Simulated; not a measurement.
# Neighbours in EuTiO₃, shell by shell

EuTiO₃ in the tetragonal space group I4/mcm, with a = 5.383 Å and c = 7.804 Å. The picture shows the structure after relaxing cell and atoms with PBEsol with D3(BJ) dispersion.

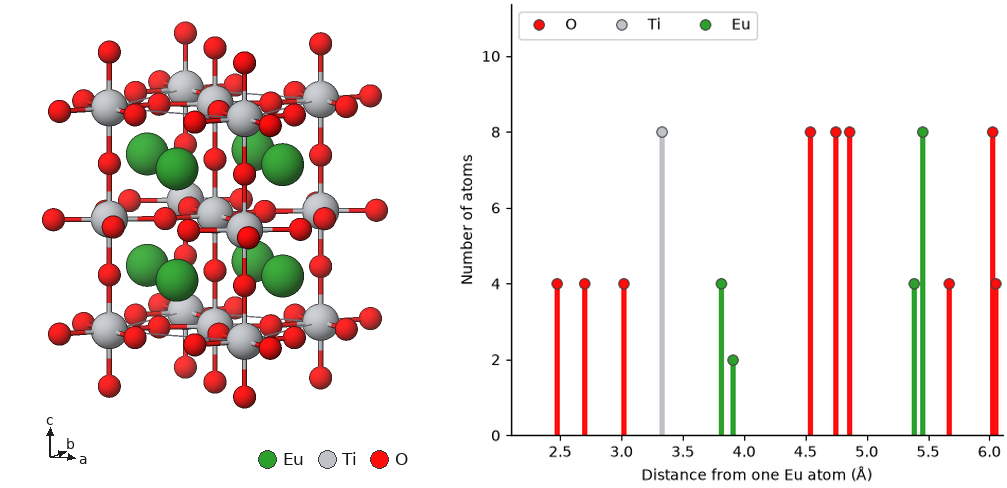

Counting outward from one Eu, the atoms come in shells: 4 O at 2.47 Å, 4 O at 2.69 Å, 4 O at 3.01 Å and 8 Ti at 3.32 Å. These are the distances at which a pair distribution function of the crystal peaks. The nearest other Eu atoms lie 3.81 Å away, 1.54 times as far as the first shell.

| distance (Å) | element | atoms |
| --- | --- | --- |
| 2.468 | O | 4 |
| 2.692 | O | 4 |
| 3.012 | O | 4 |
| 3.324 | Ti | 8 |
| 3.807 | Eu | 4 |
| 3.902 | Eu | 2 |
| 4.537 | O | 8 |
| 4.741 | O | 8 |
| 4.854 | O | 8 |
| 5.383 | Eu | 4 |
| 5.451 | Eu | 8 |
| 5.665 | O | 4 |
| 6.019 | O | 8 |
| 6.045 | O | 4 |

Run time: 85 s on 8 threads of Arm Neoverse V2, shared host (cell relaxation, PBEsol+D3(BJ), spin-polarised, EuTiO3, 10 atoms, k-mesh 6×6×6, cutoff 420 eV).
